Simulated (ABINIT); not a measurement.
# Beyond one shot: Be2C (Fm-3m), part 3 of 3

How far does self-consistency move the gap of Be2C (Fm-3m)?

ABINIT 10.8.3; PBE and many-body steps on it, plane waves. Known limits of the many-body steps: not at the basis limit; coarse k mesh.

So far. Step 10 (evGW, cycle 1): Against G0W0 in ABINIT (4×4×4 mesh, 30 bands, screening to 130.6 eV, Godby-Needs plasmon pole), the gap moves by +0.225 eV. Step 13 (evGW, cycle 2): Against the cycle before, the gap moves by +0.013 eV.

The database entry behind the starting cell differs from later determinations by our own check (0.1 to 0.3 % short, probably kX units), so it need not match the best structure at ambient conditions.

## 15. Screening, 4×4×4 mesh, 30 bands, screening to 130.6 eV

This step: RPA screening on PBE from quasiparticle energies, plane waves, norm-conserving pseudopotentials.

run.abi reads:

```
acell 3*1.0 Angstrom
rprim 
  -0.000000000000 2.165000000000 2.165000000000
  2.165000000000 0.000000000000 2.165000000000
  2.165000000000 2.165000000000 -0.000000000000
ntypat 2
znucl 4 6
natom 3
typat 1 1 2
xred 
  0.250000000000 0.250000000000 0.250000000000
  0.750000000000 0.750000000000 0.750000000000
  0.000000000000 0.000000000000 0.000000000000
pp_dirpath "pseudos"
pseudos "Be.upf, C.upf"
ecut 38
ngkpt 4 4 4
nshiftk 1
shiftk 0 0 0
kptopt 1
chksymbreak 0
istwfk *1
occopt 1
irdwfk 1
optdriver 3
nband 30
ecuteps 4.8
inclvkb 2
awtr 1
symchi 1
irdqps 1
gwcalctyp 10
nqptdm 7
qptdm 
  0.2500000000 0.0000000000 0.0000000000
  0.5000000000 0.0000000000 0.0000000000
  0.2500000000 0.2500000000 0.0000000000
  0.5000000000 0.2500000000 0.0000000000
  -0.2500000000 0.2500000000 0.0000000000
  0.5000000000 0.5000000000 0.0000000000
  -0.2500000000 0.5000000000 0.2500000000
indata_prefix "in"
outdata_prefix "out"
tmpdata_prefix "tmp"
```

mrgscr.stdin reads:

```
2
merged
q0_SCR
out_SCR
1
```

Command:

```console
$ OMP_NUM_THREADS=1 mpirun -n 4 abinit run.abi > log; mrgscr < mrgscr.stdin
```

Numbers of over 12 decimals in the logs are rounded to 6 here.

Output:

```text
.Version 10.8.3 of ABINIT. v10.8.2 released Aug 2026.

 Symmetries : space group Fm -3 m (#225); Bravais cF (face-center cubic)
[... echo of the input left out ...]
== DATASET  1 ==================================================================
-   mpi_nproc: 4, omp_nthreads: 1 (-1 if OMP is not activated)

--- !DatasetInfo
iteration_state: {dtset: 1, }
dimensions: {natom: 3, nkpt: 8, mband: 30, nsppol: 1, nspinor: 1, nspden: 1, mpw: 1540, }
cutoff_energies: {ecut:  38.0, pawecutdg:  -1.0, }
[...]
q-point number  1        q = ( 0.250000, 0.000000, 0.000000) [r.l.u.]
--------------------------------------------------------------------------------
[... chi0 elements left out ...]
  Average fulfillment of the sum rule on Im[epsilon] for q-point    2 :     78.23  [%]

--------------------------------------------------------------------------------
  q-point number  2        q = ( 0.500000, 0.000000, 0.000000) [r.l.u.]
--------------------------------------------------------------------------------
[... chi0 elements left out ...]
  Average fulfillment of the sum rule on Im[epsilon] for q-point    3 :     68.96  [%]

 [... 5 further q-points ...]
```

It took 4.8 s on 4 MPI ranks of Arm Neoverse N1, shared host; peak memory 0.36 GiB; 19 s of CPU time.

Numbers from this step:

```
plasma frequency                    : 28.55 eV
plane waves in the screening matrix : 65
```

This screening reads the quasiparticle levels of the cycle before.

## 16. evGW, cycle 3

This step: evGW on PBE, plane waves, norm-conserving pseudopotentials.

Edit run.abi of step 15 so:

```diff
@@ -24,12 +24,10 @@
 irdwfk 1
-optdriver 3
+optdriver 4
 nband 30
-ecuteps 4.8
-inclvkb 2
-awtr 1
-symchi 1
-irdqps 1
 gwcalctyp 10
-nqptdm 7
-qptdm 
+ecutsigx 38
+symsigma 1
+nkptgw 8
+kptgw 
+  0.0000000000 0.0000000000 0.0000000000
   0.2500000000 0.0000000000 0.0000000000
@@ -41,2 +39,15 @@
   -0.2500000000 0.5000000000 0.2500000000
+bdgw 
+  1 10
+  1 10
+  1 10
+  1 10
+  1 10
+  1 10
+  1 10
+  1 10
+ecuteps 4.8
+irdscr 1
+ppmodel 1
+irdqps 1
 indata_prefix "in"
```

Command:

```console
$ OMP_NUM_THREADS=1 mpirun -n 4 abinit run.abi > log
```

Output:

```text
.Version 10.8.3 of ABINIT. v10.8.2 released Aug 2026.

 Symmetries : space group Fm -3 m (#225); Bravais cF (face-center cubic)
[... echo of the input left out ...]
== DATASET  1 ==================================================================
-   mpi_nproc: 4, omp_nthreads: 1 (-1 if OMP is not activated)

--- !DatasetInfo
iteration_state: {dtset: 1, }
dimensions: {natom: 3, nkpt: 8, mband: 30, nsppol: 1, nspinor: 1, nspden: 1, mpw: 1540, }
cutoff_energies: {ecut:  38.0, pawecutdg:  -1.0, }
[...]
.  kptgw no:  3; Maximum DeltaE = (  -0.002   0.013) for band index:  3
[...]
.  kptgw no:  7; Maximum DeltaE = (  -0.002   0.008) for band index:  3
.  kptgw no:  8; Maximum DeltaE = (  -0.002   0.010) for band index:  3

== END DATASET(S) ==============================================================
================================================================================

 -outvars: echo values of variables after computation  --------
           etotal      0.0000000000E+00
            nband          30
             nkpt           8
          spgroup         225
 [... the other variables as echoed above ...]

 Calculation completed.
```

Wall time 13 s (4 MPI ranks); peak memory 0.62 GiB.

This step gave:

* quasiparticle gap on the mesh: 1.883 eV
* gap of the density functional on the mesh: 1.174 eV
* k of the valence top: 0, 0, 0
* k of the conduction bottom: 0.5, 0.5, 0
* least direct quasiparticle gap on the computed points: 5.403 eV

Against the cycle before, the gap moves by +0.001 eV.

## 17. Side by side

Times are wall times on 4 MPI ranks of Arm Neoverse N1, shared host, good to a factor of about two. A run's time includes the screening step that it read.

| run | mesh | bands | screening cutoff (eV) | DFT gap (eV) | gap on the mesh (eV) | direct (eV) | ε∞ used | time |
| --- | --- | --- | --- | --- | --- | --- | --- | --- |
| G0W0 | 4×4×4 | 30 | 130.6 | 1.174 | 1.644 | 5.107 | 8.26 | 8.4 s |
| evGW0, cycle 1 | 4×4×4 | 30 | 130.6 | 1.174 | 1.739 | 5.300 | 8.26 | 18 s |
| evGW0, cycle 2 | 4×4×4 | 30 | 130.6 | 1.174 | 1.725 | 5.221 | 8.26 | 18 s |
| evGW0, cycle 3 | 4×4×4 | 30 | 130.6 | 1.174 | 1.722 | 5.224 | 8.26 | 18 s |
| evGW, cycle 1 | 4×4×4 | 30 | 130.6 | 1.174 | 1.869 | 5.387 | 7.22 | 21 s |
| evGW, cycle 2 | 4×4×4 | 30 | 130.6 | 1.174 | 1.882 | 5.403 | 7.09 | 20 s |
| evGW, cycle 3 | 4×4×4 | 30 | 130.6 | 1.174 | 1.883 | 5.403 | 7.08 | 20 s |

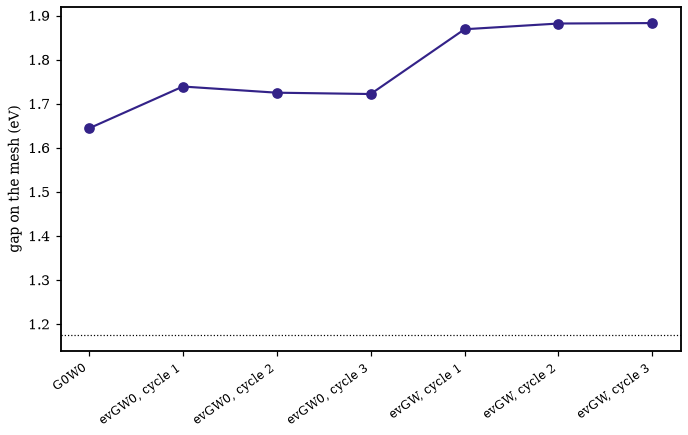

The gap through the cycles; the dotted line is the starting gap.

## 18. Results

```json
{
  "G0W0": "1.644 eV",
  "evGW0, cycle 1": "1.739 eV",
  "evGW0, cycle 2": "1.725 eV",
  "evGW0, cycle 3": "1.722 eV",
  "evGW, cycle 1": "1.869 eV",
  "evGW, cycle 2": "1.882 eV",
  "evGW, cycle 3": "1.883 eV",
  "known limits": "not at the basis limit; coarse k mesh"
}
```

In words: Only the bands that the input lists are updated; the others, empty or deep, keep the functional's energies or take a rigid shift. The evGW loop starts from the last levels of evGW0, so its cycles and time come on top of those. evGW0 ends at 1.72 eV, +0.08 eV from G0W0, after 3 cycles that took 39 s beside the first screening; the last moved the gap by 0.003 eV. evGW ends at 1.88 eV, +0.24 eV from G0W0, after 3 cycles that took 61 s beside the first screening; the last moved the gap by 0.001 eV. Bands and cutoff are finite, so the gap is not at the basis limit. The miss can reach some tenths of an eV and take either sign; the mesh is an error of its own. The 4×4×4 mesh is coarse for this cell, which bears on the long-range parts of exchange and screening. In the updated screening the q = 0 part is built from Kohn-Sham bands under a rigid shift, the other q from the quasiparticle levels.

[Paths, hosts, dates, memory and timing lines, banners, echoed tables and standing remarks are left out of the program output.]

[Logs are printed without paths, hosts, clocks, repeated set-up lines and the standing remarks that a program may print on its own settings, such as how far it seeks lower states.]

[Runs of the session that timed out or met a known fault of the program may be left out.]

[Hosts, paths, dates, database ids (printed as entryN), source tags and the programs' standing remarks are cut or masked in the printed files.]

[G0W0 gaps are taken among the corrected bands and points alone; a level outside them can change the order at an edge.]

[Where the unnamed code stands beside ABINIT at settings called matched, ABINIT's density can come from a denser mesh and the files from another edition; pairs whose starting gaps differed by over 0.03 eV were left out, so agreement reads better than it is.]
